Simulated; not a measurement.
Geometry relaxation of Lu$_{2}$CCl$_{2}$ (part 1 of 2)

Lu$_{2}$CCl$_{2}$ (25 atoms in the cell), computed with DFT PBEsol, scalar-relativistic, plane waves, PAW, no spin polarisation.

The structure derives from a Materials Project entry. It belongs to a series of runs on one base structure; here: the perfect supercell shaken and relaxed.

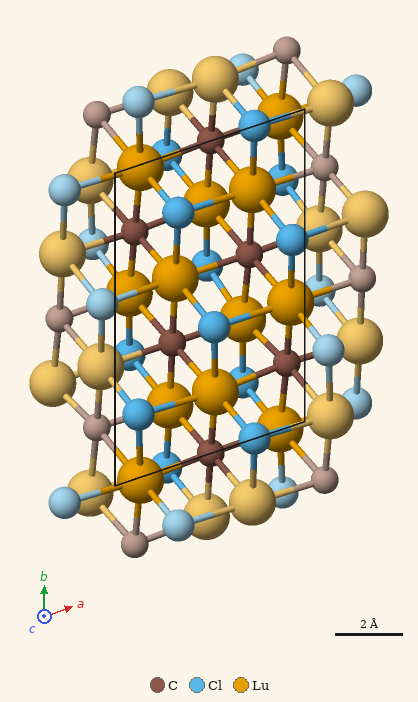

Figure 1. The structure as given in the input (ball-and-stick view of the cell of the calculation, along the c axis; neighbours outside the cell are drawn fainter). An atom can appear more than once, as a periodic image. Near neighbours in the periodic cell (some may lie outside the picture): C has 6 Lu at 2.33 to 2.55 Å; Cl has 3 Lu at 2.53 to 2.80 Å; Lu has 3 C at 2.33 to 2.55 Å and 3 Cl at 2.53 to 2.80 Å.

## Input file
```yaml
crystal:
  lattice:
    - [-5.3352778183, -3.0803240846, -6.0e-10]
    - [-7.1137037577, 6.1606481691, 1.1e-09]
    - [-1.7784259394, -1.0267746931, -9.4629491474]
  atoms:
    - { symbol: C, position: [0.3017424717, 0.3957810523, 0.5033494821] }
    - { symbol: C, position: [0.104083078, 0.7920884938, 0.4994809569] }
    - { symbol: C, position: [0.9046113823, 0.2069020687, 0.4952497097] }
    - { symbol: C, position: [0.707372323, 0.5953798095, 0.4982289754] }
    - { symbol: C, position: [0.5041507031, 0.0015386485, 0.4956436107] }
    - { symbol: Cl, position: [0.5223853977, 0.4005184874, 0.8191627425] }
    - { symbol: Cl, position: [0.3338056319, 0.8050393053, 0.8181595886] }
    - { symbol: Cl, position: [0.1240360158, 0.2026065042, 0.8169659415] }
    - { symbol: Cl, position: [0.9333025735, 0.5948170747, 0.8227105997] }
    - { symbol: Cl, position: [0.7350194414, 1.0005100183, 0.8200002075] }
    - { symbol: Cl, position: [0.0762914055, 0.4035045908, 0.1879382076] }
    - { symbol: Cl, position: [0.8825851796, 0.7979127285, 0.1839820287] }
    - { symbol: Cl, position: [0.6721369854, 0.1934226259, 0.1881726494] }
    - { symbol: Cl, position: [0.4847292979, 0.6052120688, 0.1791548715] }
    - { symbol: Cl, position: [0.2693498795, 1.0034067316, 0.1915191647] }
    - { symbol: Lu, position: [0.9251832045, 0.3971187009, 0.6399088374] }
    - { symbol: Lu, position: [0.7240272969, 0.799045446, 0.6328635597] }
    - { symbol: Lu, position: [0.5281135301, 0.1921565736, 0.632654594] }
    - { symbol: Lu, position: [0.3177282994, 0.5983177987, 0.6288338485] }
    - { symbol: Lu, position: [0.1345385788, -0.0090449415, 0.6317151042] }
    - { symbol: Lu, position: [0.6724759807, 0.3951962933, 0.3600563563] }
    - { symbol: Lu, position: [0.4813372494, 0.8032422182, 0.3616954447] }
    - { symbol: Lu, position: [0.2887948275, 0.1987948257, 0.3677839464] }
    - { symbol: Lu, position: [0.0754281363, 0.6011308998, 0.36584407] }
    - { symbol: Lu, position: [0.868287234, 0.0038479698, 0.3586557824] }
basis:
  ecutwfc: 420
  xc_grid: 2
kpoints:
  mp_grid: { grid: [3, 3, 2], shift: [0.0, 0.0, 0.5] }
hamiltonian:
  xc: pbesol
scf:
  occupations: { method: gaussian, width: 0.02 }
output:
  forces: true
  stress: false
  eigenvalues: true
relax:
  adjacent_minimum: "off"
  f_tol: 0.03
  max_steps: 25
```

Machine: 8 threads of Intel Xeon (Granite Rapids), 32 GiB of memory available, shared host.

Run as:
```bash
dft run input.yaml --threads 8 --pin off --max-ram 14336MiB --backend cpu --events-out ev --progress --plain --runs-dir out
```

## Log
```
Engine: dft, x86_64-unknown-linux-gnu
Pseudopotentials: kind: paw
Pseudopotential: C, paw, valence charge 4, recommended cutoff 420 eV (normal), C.paw
Pseudopotential: Cl, paw, valence charge 7, recommended cutoff 420 eV (normal), Cl.paw
Pseudopotential: Lu, paw, valence charge 25, recommended cutoff 420 eV (normal), Lu.paw
Functional definition: PBEsol
  exchange = pbesol_x
  correlation = pbesol_c
Crystal: 25 atoms, lattice volume = 518.392 Å³
Basis set: ecut = 420 eV, 10141 PW (Γ), exchange–correlation on 90×128×144 points (8 copies of the dense FFT grid, shifted against one another)
Bands: 204, of which v1, the nominal top of the filled ones, is band 170 counted from 1 (169 counted from 0)
Symmetry: 1 space group operations
Space group: P1 (ITA 1), of the structure as read, at distance tolerance 8.0e-5 Å
k-points: 9 of 18 (time reversal used)
Non-local potential: C, projectors of the file, l = 0: 2, l = 1: 2, l = 2: 1
Non-local potential: Cl, projectors of the file, l = 0: 2, l = 1: 2, l = 2: 2
Non-local potential: Lu, projectors of the file, l = 0: 3, l = 1: 2, l = 2: 2, l = 3: 3
PAW form: soft (Blöchl's): semilocal exchange-correlation on the pseudo side does not see the compensation charge
PAW frozen core: C, regenerated for the run's functional, and the local potential with it (the file was generated under x = pbe(κ = 0.804, μ = 0.2195149727645171), c = pbe(β = 0.06672455060314922))
PAW frozen core: Cl, regenerated for the run's functional, and the local potential with it (the file was generated under x = pbe(κ = 0.804, μ = 0.2195149727645171), c = pbe(β = 0.06672455060314922))
PAW frozen core: Lu, regenerated for the run's functional, and the local potential with it (the file was generated under x = pbe(κ = 0.804, μ = 0.2195149727645171), c = pbe(β = 0.06672455060314922))
PAW one-centre angular grid: C, 110 points (default); XC on 64 Gauss nodes
PAW one-centre angular grid: Cl, 110 points (default); XC on 64 Gauss nodes
PAW one-centre angular grid: Lu, 590 points (default); XC on 64 Gauss nodes
Initial density: superposition of atomic densities (neutral atoms: chi_scale 0, normalization atom), corrected by the library's trained network
Initial wavefunctions: pseudopotential atomic-orbital guess
Functional: x = pbesol(κ = 0.804, μ = 0.12345679012345678), c = pbesol(β = 0.046)
SCF iter   1: F=—  HF=-157995.330015 eV  |F-HF|=—  |Δ(HF+E_count)|=         —  Δρ=5.89e-3  dr2=2.98e-1  ethr=1.77e-3  ⟨swp⟩=7.0  Hψ=8085  notcnv=0  defer=145
preconditioner: auto → Resta (q_TF=auto, 2.543 Å⁻¹)  ε∞=6.0  [insulator: Δε(μ)=1.016 eV  Ē_g=13.060 eV  σ=0.020 eV  W_gap=1.00  n_scr=144 (ndim 8)  ℏωp=29.2 eV  f_vac=0.152  D(μ)=0.00/eV (n_scr^D=0)  ε∞_Penn≈6.0]
SCF iter   2: F=—  HF=-157995.241056 eV  |F-HF|=—  |Δ(HF+E_count)|=   8.90e-2  Δρ=2.15e-3  dr2=4.30e-2  ethr=8.76e-5  ⟨swp⟩=3.0  Hψ=3767  notcnv=0  defer=253
SCF iter   3: F=—  HF=-157995.237213 eV  |F-HF|=—  |Δ(HF+E_count)|=   3.84e-3  Δρ=8.30e-4  dr2=2.18e-3  ethr=1.27e-5  ⟨swp⟩=3.2  Hψ=2844  notcnv=0  defer=253
SCF iter   4: F=—  HF=-157995.237654 eV  |F-HF|=—  |Δ(HF+E_count)|=   4.41e-4  Δρ=3.85e-4  dr2=7.71e-4  ethr=6.41e-7  ⟨swp⟩=3.0  Hψ=4402  notcnv=0  defer=253
SCF iter   5: F=—  HF=-157995.237680 eV  |F-HF|=—  |Δ(HF+E_count)|=   2.61e-5  Δρ=1.94e-4  dr2=1.82e-4  ethr=2.27e-7  ⟨swp⟩=3.0  Hψ=3736  notcnv=0  defer=253
SCF iter   6: F=-157995.237743 eV  HF=-157995.237698 eV  |F-HF|=4.56e-5  |Δ(HF+E_count)|=   1.80e-5  Δρ=6.24e-5  dr2=2.16e-5  ethr=6.62e-9  ⟨swp⟩=15.7  Hψ=18183  notcnv=0
SCF 1 converged in 6 iterations: F = -157995.237743 eV  dr2 = 2.16e-5
  greatest PAW one-centre occupation: 0.998 electrons in one spin orbital (limit 2), on the Lu atom at site 22 (counted from 0), in its partial waves of l = 0
relax step   1: F+E_penalty+E_count = -157995.23774326 eV  Δ(F+E_penalty+E_count) = +0.000e0 eV  max|allowed force component| = 1.142e0 eV/Å  Δτ_max = 0.0000 Å  (6 SCF iters, dr2 threshold 2.25e-5 eV, accepted)
Initial density: handed on by an earlier stage of this run
Initial wavefunctions: those handed on with the density
iter 1 solved again at ethr=1.10e-3 eV; its pass at ethr=3.10e-3 eV (dr2=3.75e0 eV) is discarded
SCF iter   1: F=—  HF=-157996.175879 eV  |F-HF|=—  |Δ(HF+E_count)|=         —  Δρ=2.07e-2  dr2=3.71e0  ethr=1.10e-3  ⟨swp⟩=1.9  Hψ=8922  notcnv=0  defer=243
preconditioner: auto → Resta (q_TF=auto, 2.543 Å⁻¹)  ε∞=6.0  [insulator: Δε(μ)=0.693 eV  Ē_g=13.090 eV  σ=0.020 eV  W_gap=1.00  n_scr=144 (ndim 8)  ℏωp=29.2 eV  f_vac=0.148  D(μ)=0.00/eV (n_scr^D=0)  ε∞_Penn≈6.0]
SCF iter   2: F=—  HF=-157995.407294 eV  |F-HF|=—  |Δ(HF+E_count)|=   7.69e-1  Δρ=7.83e-3  dr2=2.80e-1  ethr=1.09e-3  ⟨swp⟩=4.0  Hψ=3258  notcnv=0  defer=243
SCF iter   3: F=—  HF=-157995.315542 eV  |F-HF|=—  |Δ(HF+E_count)|=   9.18e-2  Δρ=3.79e-3  dr2=6.79e-2  ethr=8.23e-5  ⟨swp⟩=4.1  Hψ=4367  notcnv=0  defer=253
SCF iter   4: F=—  HF=-157995.303993 eV  |F-HF|=—  |Δ(HF+E_count)|=   1.15e-2  Δρ=1.68e-3  dr2=9.11e-3  ethr=2.00e-5  ⟨swp⟩=4.2  Hψ=3436  notcnv=0  defer=253
SCF iter   5: F=—  HF=-157995.306772 eV  |F-HF|=—  |Δ(HF+E_count)|=   2.78e-3  Δρ=9.98e-4  dr2=4.51e-3  ethr=2.68e-6  ⟨swp⟩=3.0  Hψ=4775  notcnv=0  defer=253
SCF iter   6: F=—  HF=-157995.301643 eV  |F-HF|=—  |Δ(HF+E_count)|=   5.13e-3  Δρ=2.66e-4  dr2=6.31e-4  ethr=1.33e-6  ⟨swp⟩=3.0  Hψ=4862  notcnv=0  defer=253
SCF iter   7: F=—  HF=-157995.301718 eV  |F-HF|=—  |Δ(HF+E_count)|=   7.42e-5  Δρ=1.61e-4  dr2=1.97e-4  ethr=1.86e-7  ⟨swp⟩=2.4  Hψ=3220  notcnv=0  defer=253
SCF iter   8: F=-157995.301691 eV  HF=-157995.301735 eV  |F-HF|=4.40e-5  |Δ(HF+E_count)|=   1.78e-5  Δρ=8.17e-5  dr2=4.50e-5  ethr=2.40e-8  ⟨swp⟩=16.1  Hψ=16024  notcnv=0
SCF 2 converged in 8 iterations: F = -157995.301691 eV  dr2 = 4.50e-5
  greatest PAW one-centre occupation: 0.998 electrons in one spin orbital (limit 2), on the Lu atom at site 20 (counted from 0), in its partial waves of l = 0
relax step   2: F+E_penalty+E_count = -157995.30169133 eV  Δ(F+E_penalty+E_count) = -6.395e-2 eV  max|allowed force component| = 1.445e0 eV/Å  Δτ_max = 0.1948 Å  (8 SCF iters, dr2 threshold 8.16e-5 eV, accepted)
iter 1 solved again at ethr=3.41e-4 eV; its pass at ethr=3.10e-3 eV (dr2=1.16e0 eV) is discarded
SCF iter   1: F=—  HF=-157996.034386 eV  |F-HF|=—  |Δ(HF+E_count)|=         —  Δρ=1.16e-2  dr2=1.15e0  ethr=3.41e-4  ⟨swp⟩=2.0  Hψ=8738  notcnv=0  defer=156
preconditioner: auto → Resta (q_TF=auto, 2.543 Å⁻¹)  ε∞=6.0  [insulator: Δε(μ)=1.085 eV  Ē_g=13.096 eV  σ=0.020 eV  W_gap=1.00  n_scr=144 (ndim 8)  ℏωp=29.2 eV  f_vac=0.149  D(μ)=0.00/eV (n_scr^D=0)  ε∞_Penn≈6.0]
SCF iter   2: F=—  HF=-157995.799230 eV  |F-HF|=—  |Δ(HF+E_count)|=   2.35e-1  Δρ=4.26e-3  dr2=8.92e-2  ethr=3.38e-4  ⟨swp⟩=4.0  Hψ=3061  notcnv=0  defer=156
SCF iter   3: F=—  HF=-157995.774867 eV  |F-HF|=—  |Δ(HF+E_count)|=   2.44e-2  Δρ=2.02e-3  dr2=1.13e-2  ethr=2.62e-5  ⟨swp⟩=4.0  Hψ=3668  notcnv=0  defer=253
SCF iter   4: F=—  HF=-157995.773492 eV  |F-HF|=—  |Δ(HF+E_count)|=   1.37e-3  Δρ=7.07e-4  dr2=1.71e-3  ethr=3.32e-6  ⟨swp⟩=3.3  Hψ=3401  notcnv=0  defer=253
SCF iter   5: F=—  HF=-157995.773747 eV  |F-HF|=—  |Δ(HF+E_count)|=   2.55e-4  Δρ=3.80e-4  dr2=6.10e-4  ethr=5.03e-7  ⟨swp⟩=3.0  Hψ=4474  notcnv=0  defer=253
SCF iter   6: F=—  HF=-157995.773029 eV  |F-HF|=—  |Δ(HF+E_count)|=   7.19e-4  Δρ=1.02e-4  dr2=8.78e-5  ethr=1.79e-7  ⟨swp⟩=3.0  Hψ=4476  notcnv=0  defer=253
SCF iter   7: F=-157995.773062 eV  HF=-157995.773062 eV  |F-HF|=5.00e-7  |Δ(HF+E_count)|=   3.34e-5  Δρ=4.51e-5  dr2=2.06e-5  ethr=2.58e-8  ⟨swp⟩=17.0  Hψ=13650  notcnv=0
SCF 3 converged in 7 iterations: F = -157995.773062 eV  dr2 = 2.06e-5
  greatest PAW one-centre occupation: 0.998 electrons in one spin orbital (limit 2), on the Lu atom at site 15 (counted from 0), in its partial waves of l = 0
relax step   3: F+E_penalty+E_count = -157995.77306152 eV  Δ(F+E_penalty+E_count) = -4.714e-1 eV  max|allowed force component| = 2.577e-2 eV/Å  Δτ_max = 0.1057 Å  (7 SCF iters, dr2 threshold 1.00e-4 eV, accepted)
iter 1 solved again at ethr=6.05e-9 eV; its pass at ethr=3.10e-3 eV (dr2=2.06e-5 eV) is discarded
SCF iter   1: F=—  HF=-157995.773068 eV  |F-HF|=—  |Δ(HF+E_count)|=         —  Δρ=4.51e-5  dr2=2.06e-5  ethr=6.05e-9  ⟨swp⟩=1.0  Hψ=4302  notcnv=0
preconditioner: auto → Resta (q_TF=auto, 2.543 Å⁻¹)  ε∞=6.0  [insulator: Δε(μ)=1.077 eV  Ē_g=13.082 eV  σ=0.020 eV  W_gap=1.00  n_scr=144 (ndim 8)  ℏωp=29.2 eV  f_vac=0.149  D(μ)=0.00/eV (n_scr^D=0)  ε∞_Penn≈6.0]
SCF iter   2: F=—  HF=-157995.773064 eV  |F-HF|=—  |Δ(HF+E_count)|=   3.86e-6  Δρ=2.34e-5  dr2=7.94e-6  ethr=6.05e-9  ⟨swp⟩=2.0  Hψ=2663  notcnv=0
SCF iter   3: F=—  HF=-157995.773067 eV  |F-HF|=—  |Δ(HF+E_count)|=   3.00e-6  Δρ=1.61e-5  dr2=4.14e-6  ethr=2.34e-9  ⟨swp⟩=2.0  Hψ=2479  notcnv=0
SCF iter   4: F=—  HF=-157995.773070 eV  |F-HF|=—  |Δ(HF+E_count)|=   2.76e-6  Δρ=1.19e-5  dr2=1.27e-6  ethr=1.22e-9  ⟨swp⟩=3.0  Hψ=4062  notcnv=0
SCF iter   5: F=-157995.773070 eV  HF=-157995.773070 eV  |F-HF|=2.83e-8  |Δ(HF+E_count)|=   3.01e-7  Δρ=3.74e-6  dr2=6.50e-8  ethr=2.94e-11  ⟨swp⟩=9.4  Hψ=13096  notcnv=0
SCF 4 converged in 5 iterations: F = -157995.773070 eV  dr2 = 6.50e-8
  greatest PAW one-centre occupation: 0.998 electrons in one spin orbital (limit 2), on the Lu atom at site 18 (counted from 0), in its partial waves of l = 0
relax step   4: F+E_penalty+E_count = -157995.77307006 eV  Δ(F+E_penalty+E_count) = -8.541e-6 eV  max|allowed force component| = 2.679e-2 eV/Å  Δτ_max = 0.0000 Å  (5 SCF iters, accepted)
```

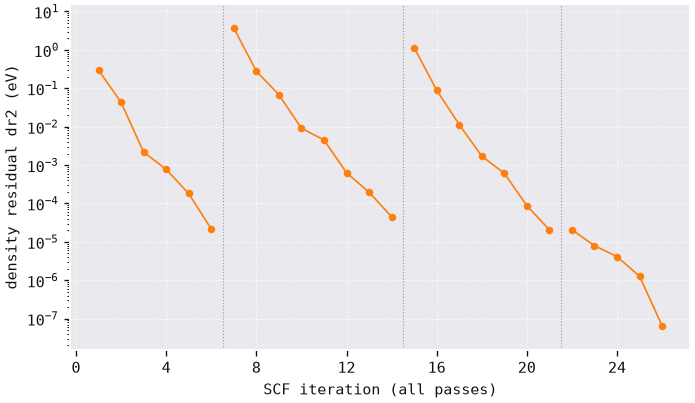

Figure 2. Convergence of the self-consistent field: density residual dr2 against the SCF iteration. The dotted lines part the SCF passes of the relaxation: geometry steps, rejected trials and re-solves on a re-selected basis. The passes take 6, 8, 7 and 5 iterations.

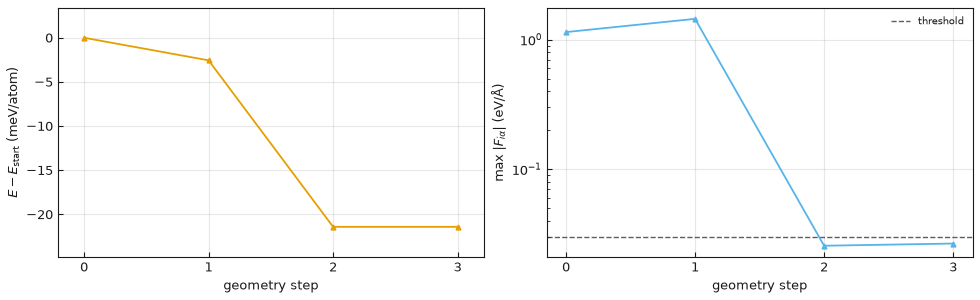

Figure 3. Progress of the relaxation, step by step (the first geometry is step 0 here and step 1 in the log).

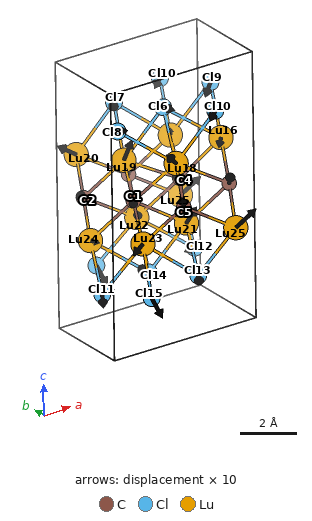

Figure 4. The starting structure with the displacements as black arrows, magnified 10 times (ball-and-stick view of the cell of the calculation, seen slightly off an axis). Lu25 moves most: 0.10 Å. Largest moves by element: Lu 0.10 Å, Cl 0.10 Å, C 0.09 Å. The cell stays as it was. Distances before and after: Cl13–Lu25 2.529 → 2.675 Å, C2–Lu25 2.551 → 2.421 Å, Cl7–Lu19 2.802 → 2.675 Å, C3–Lu20 2.534 → 2.422 Å. Among the angles that change: Lu16–C3–Lu21 90.6° → 85.5°, Lu18–C3–Lu23 174.9° → 179.9°, C4–Lu19–Cl9 167.3° → 172.1°. The space group (tolerance 0.01 Å) goes from P1 (No. 1) to R-3m (No. 166). After 3 geometry steps the energy has fallen by 21.4 meV per atom. The largest force component goes from 1.1 to 0.027 eV/Å. (Atoms are counted from 1 in the order of the input.)

```
SCF converged after 5 iterations
Free energy (F): -157995.773070 eV
Harris-Foulkes:  -157995.773070 eV  (|F-HF|=2.83e-8)
Internal energy: -157995.773070 eV  (E = F + TS)
E sigma→0 (E₀):  -157995.773070 eV
Fermi energy:    9.887486 eV
--- Per-component energies (eV) ---
  E_band       = -565.707322
  E_kinetic    = 6268.521664
  E_local      = -102786.011048  (includes V_loc(G=0)·N_el)
  E_nonlocal   = 6230.704376
  E_hartree    = 45170.500852
  E_xc         = -3481.313605
  E_vxc        = -4109.670388  (∫ρ·V_xc dr)
  E_paw        = -79443.869353  (= ΣΔE_a)
  E_vpaw       = 3489.732366  (= ΣTr[D̂ρ^β])
  E_aug_tail   = 0.001229  (compensation charges beyond the density's cutoff)
  E_ewald      = -29967.118686
  E_core_change = 12.811500  (= ΣΔE_core)
  E_smearing   = -0.000000  (= −TS)
  E_closure    = -0.000000  (closes the sum)
  Σ components = -157995.773070   (vs F -157995.773070, Δ=0.00e0)
--- Forces (eV/Å), atoms counted from 1 ---
  atom   1  C      0.00814865    -0.00580708    -0.00386672
  atom   2  C      0.01151066     0.00303988     0.00205782
  atom   3  C      0.00231820     0.00168515     0.00110394
  atom   4  C      0.00935286    -0.00571713     0.00246659
  atom   5  C      0.00553996    -0.00335075    -0.00110810
  atom   6  Cl     0.00398030    -0.00100949    -0.00229159
  atom   7  Cl     0.00164009     0.00326474    -0.00492923
  atom   8  Cl    -0.00325588    -0.00431172    -0.00165621
  atom   9  Cl     0.00147383     0.00473487     0.00156516
  atom  10  Cl    -0.00076177    -0.00196955     0.00127459
  atom  11  Cl     0.00159986     0.00195412    -0.00544184
  atom  12  Cl     0.00289753     0.00164370     0.00117063
  atom  13  Cl     0.00615580    -0.00400795     0.00260617
  atom  14  Cl    -0.00346243     0.00176466    -0.00487868
  atom  15  Cl     0.00457463     0.00559170    -0.00065592
  atom  16  Lu    -0.00414398     0.00559228    -0.01743013
  atom  17  Lu    -0.00364564    -0.00417219    -0.01489334
  atom  18  Lu    -0.00340868    -0.00564556    -0.01046057
  atom  19  Lu    -0.00615567     0.00225815    -0.02326041
  atom  20  Lu    -0.00771513    -0.00403359    -0.01717312
  atom  21  Lu    -0.00254601     0.00135616     0.02334248
  atom  22  Lu    -0.00014749    -0.00339063     0.01629321
  atom  23  Lu    -0.01354766     0.00171681     0.01331230
  atom  24  Lu    -0.00743119     0.00436386     0.01624174
  atom  25  Lu    -0.00296885     0.00445313     0.02679337
  max |Σ_I F_I| component: 1.82e-4 eV/Å
--- Band table (eV; the first three rows and the last of 9) ---
  k-point 0: bands = ["-45.2825", "-45.2646", "-45.2633", "-45.2556", "-45.2544", "-45.2523", "-45.2491", "-45.2489", "-45.2477", "-45.2466", "-16.3260", "-16.2899", "-16.2891", "-16.2537", "-16.2535", "-16.2373", "-16.2366", "-16.1956", "-16.1950", "-16.1185", "-16.1180", "-16.0908", "-16.0907", "-16.0149", "-16.0143", "-15.9721", "-15.9713", "-15.9469", "-15.9466", "-15.9322", "-15.9313", "-15.9292", "-15.9189", "-15.9182", "-15.9025", "-15.9020", "-15.8834", "-15.8822", "-15.8393", "-15.8391",
      "-6.3618", "-6.2677", "-5.9924", "-5.9915", "-5.9479", "-5.9469", "-5.8576", "-5.8565", "-5.8412", "-5.8399", "0.4714", "1.2111", "1.2114", "1.5143", "1.5148", "4.3096", "4.3598", "4.3604", "4.4869", "4.4880", "4.7293", "4.7299", "4.7970", "4.7977", "5.0840", "5.0848", "5.1150", "5.2888", "5.2911", "5.3457", "5.3465", "5.3496", "5.3514", "5.4513", "5.4517", "5.4864", "5.4876", "5.6033", "5.6043", "5.6192",
      "5.6199", "5.7439", "5.7439", "5.7757", "5.7757", "5.7983", "5.8775", "5.8779", "5.8901", "5.9046", "5.9046", "5.9222", "5.9226", "5.9246", "5.9251", "5.9316", "5.9323", "5.9325", "5.9329", "5.9345", "5.9348", "5.9349", "5.9415", "5.9418", "5.9420", "5.9424", "5.9438", "5.9440", "5.9596", "5.9606", "5.9627", "5.9630", "5.9667", "5.9673", "5.9675", "5.9683", "5.9703", "5.9709", "5.9711", "5.9714",
      "5.9746", "5.9749", "5.9771", "5.9772", "5.9788", "5.9791", "5.9890", "5.9892", "5.9942", "5.9950", "6.0011", "6.0017", "6.0072", "6.0117", "6.0355", "6.0356", "6.0389", "6.0390", "6.0493", "6.0493", "6.0568", "6.0573", "6.0876", "6.0881", "6.1258", "6.1260", "6.2366", "6.2369", "6.2921", "6.2926", "6.3108", "6.4530", "6.4533", "6.7350", "6.7350", "7.6335", "7.6338", "7.9480", "7.9484", "8.2522",
      "8.3359", "8.3367", "8.5529", "8.5535", "8.7022", "8.7036", "8.8368", "8.8371", "9.3488", "9.3494", "11.6060", "11.6072", "11.8272", "11.8300", "12.3138", "12.3146", "12.5680", "12.5683", "12.8246", "13.4502", "13.8797", "13.8803", "13.8914", "14.3949", "14.3959", "14.4614", "14.4625", "14.5605", "14.5627", "14.7716", "14.7733", "14.8048", "14.8068", "14.8247", "14.8252", "15.2263", "15.2271", "15.5895", "15.5910", "15.6252",
      "15.6698", "15.6706", "15.8033", "15.8036"]
```

Run time: the PBEsol relaxation behind this (25 atoms in its input) took 55 s (wall time) on 8 threads of Intel Xeon 6975P-C (Granite Rapids). The machine was shared, and the program was a development build.
